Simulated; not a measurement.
# P vacancy in AlPO₄: how the atoms around it move

A P vacancy in AlPO₄, a crystal with space group P3₁21: charge state −2, in a supercell of 71 atoms whose total spin moment was set to 1 μB. The atoms were relaxed with PBEsol.

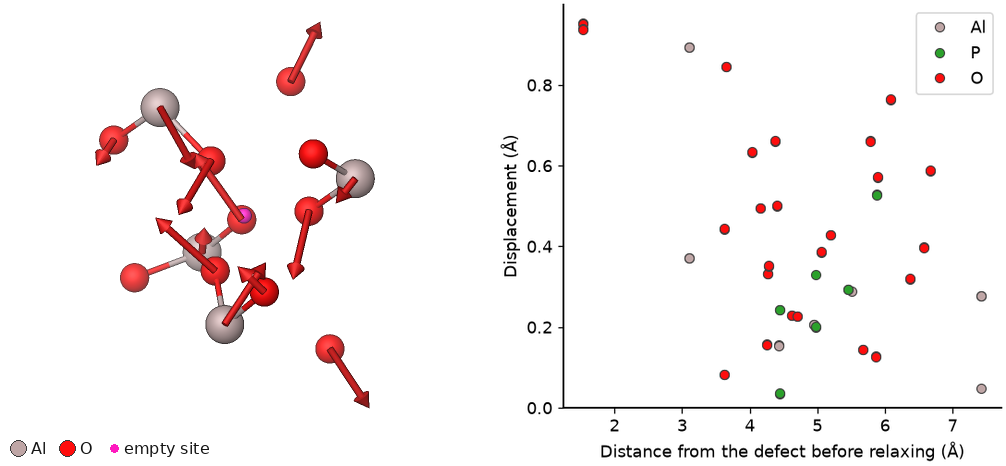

Left: the surroundings of the defect before relaxing, with arrows 2 times as long as the displacements. Right: how far each atom moves.

The nearest neighbours of the empty site are four O. Their distance from it grows from 1.54 to 1.71 Å on average. Most of their motion is sideways: the closest two of them approach each other from 2.48 to 1.33 Å. The largest displacement is 0.95 Å; beyond 5.0 Å, half the shortest distance between a defect and its periodic image, no atom moves by more than 0.77 Å.

The run (relaxation of atoms, PBEsol, spin-polarised, Al12P11O48, 71 atoms, charge -2, k-mesh 1×1×1, cutoff 420 eV) took 5.9 min on 8 threads of Arm Neoverse V2, shared host.
